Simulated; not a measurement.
# Single-point calculation, with input and output: TaN (part 1 of 2)

- system: TaN (Fm-3m, 2 atoms in the cell)
- method: DFT PBE+U, scalar-relativistic, plane waves, PAW, Ueff = 1 eV on Ta atom 1 d, spin-polarised

The structure derives from an entry of the Crystallography Open Database. It belongs to a series of runs on one base structure; here: natural orbitals of the symmetric run, filled by rank. Figures and captions count atoms from 1; the log counts them from 0 in places.

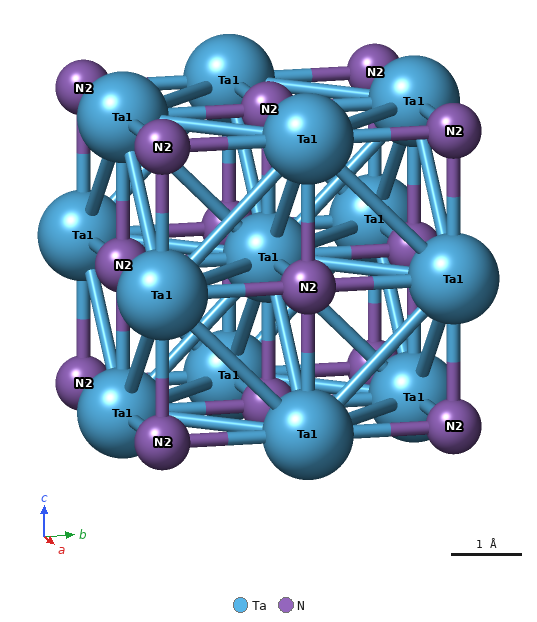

**Figure 1.** The structure as given in the input (ball-and-stick view of the cell 4 times as large as that of the calculation, set on its symmetry axes, seen slightly off an axis; atoms are numbered from 1 in the order of the input).

Input file:
```yaml
crystal:
  lattice:
    - [0.0, 2.17900131, 2.17900131]
    - [2.17900131, 0.0, 2.17900131]
    - [2.17900131, 2.17900131, 0.0]
  atoms:
    - { symbol: Ta, position: [0.5, 0.5, 0.5], spin: 2.0 }
    - { symbol: "N", position: [0.0, 0.0, 0.0] }
basis:
  ecutwfc: 420
  ecutrho_ratio: 4
kpoints:
  mp_grid: { grid: [7, 7, 7] }
hamiltonian:
  xc: pbe
  hubbard:
    sites:
      - { site: 0, l: d, u_eff: 1.0, starting_ns: [{ spin: up, occupation_matrix: s0up }, { spin: down, occupation_matrix: s0down }] }
    occupation_matrices:
      s0up:
        matrix:
          - [0.02, 0.0, 0.0, 0.0, 0.0]
          - [0.0, 0.02, 0.0, 0.0, 0.0]
          - [0.0, 0.0, 0.97, 0.0, 0.0]
          - [0.0, 0.0, 0.0, 0.02, 0.0]
          - [0.0, 0.0, 0.0, 0.0, 0.97]
      s0down:
        matrix:
          - [0.02, 0.0, 0.0, 0.0, 0.0]
          - [0.0, 0.02, 0.0, 0.0, 0.0]
          - [0.0, 0.0, 0.02, 0.0, 0.0]
          - [0.0, 0.0, 0.0, 0.02, 0.0]
          - [0.0, 0.0, 0.0, 0.0, 0.02]
    ns_hold: { iters: 10 }
scf:
  occupations: { method: gaussian, width: 0.05 }
  lower_state_search: "off"
  max_iter: 150
output:
  forces: true
  stress: true
  eigenvalues: true
  populations: true
  hubbard: { sites: [{ site: 0, l: d }] }
  write_density: true
  write_potential: true
  elf: true
  volumetric_format: npy
magnetization:
  spin_polarized: true
```

Machine: 2 threads of Arm Neoverse V2, 128 GiB of memory available, shared host.

Launch command:
```bash
dft run input.yaml --threads 2 --pin off --max-ram 3072MiB --backend cpu --events-out ev --progress --plain --runs-dir out
```

The program's output:
```
Warning: crystal.symmetry: narrowed to the stabiliser of the occupation matrices — unitary ops 48 → 16; lowered by the specified shell (site 0, l: d); largest admitted image defect 4.4e-16, smallest excluded 9.5e-1 — at a splitting's scale: the group the occupation matrices' own texture admits
Ta: projections on atomic orbitals take those of the free atom [Kr 4d10 4f14] 5s2 5p6 5d3 6s2, of charge +0.00 (hamiltonian.pseudopotentials.projection_atoms); the dataset's partial waves leave at most 6.0e-5 of an orbital's norm unspanned inside its sphere
N: projections on atomic orbitals take those of the free atom [He] 2s2 2p3, of charge +0.00 (hamiltonian.pseudopotentials.projection_atoms); the dataset's partial waves leave at most 9.3e-9 of an orbital's norm unspanned inside its sphere
Engine: dft, aarch64-unknown-linux-gnu
Pseudopotentials: kind: paw
Pseudopotential: Ta, paw, valence charge 13, recommended cutoff 420 eV (normal), Ta.paw
Pseudopotential: N, paw, valence charge 5, recommended cutoff 420 eV (normal), N.paw
Functional definition: PBE
  parameter kappa = 0.804
  parameter beta = 0.06672455060314922
  exchange = pbe_x(kappa = kappa, mu = beta*pi^2/3)
  correlation = pbe_c(beta = beta)
Crystal: 2 atoms, lattice volume = 20.692 Å³
Basis set: ecut = 420 eV, 411 PW (Γ), exchange–correlation on 48×48×48 points (8 copies of the dense FFT grid, shifted against one another)
Bands: 14, of which v1, the nominal top of the filled ones, is band 9 counted from 1 (8 counted from 0)
Symmetry: 16 space group operations
k-points: 40 of 343
Non-local potential: Ta, projectors of the file, l = 0: 3, l = 1: 2, l = 2: 2, l = 3: 1
Non-local potential: N, projectors of the file, l = 0: 2, l = 1: 2, l = 2: 1
PAW form: soft (Blöchl's): semilocal exchange-correlation on the pseudo side does not see the compensation charge
PAW one-centre angular grid: Ta, 590 points (default); XC on 64 Gauss nodes
PAW one-centre angular grid: N, 110 points (default); XC on 64 Gauss nodes
Initial density: superposition of atomic densities (chi_scale 0.1, normalization cell, long waves kept (reshape's long-wave potential 0.00 eV rms))
Starting moments: Σ|m| = 2 μB on 1 of 2 sites
Initial wavefunctions: pseudopotential atomic-orbital guess
Functional: x = pbe(κ = 0.804, μ = 0.2195149727645171), c = pbe(β = 0.06672455060314922)
```

Timing: the run behind this (2 atoms in its input) took 3.9 s (wall time) on 2 threads of Arm Neoverse V2. The machine was shared, and the program was a development build.
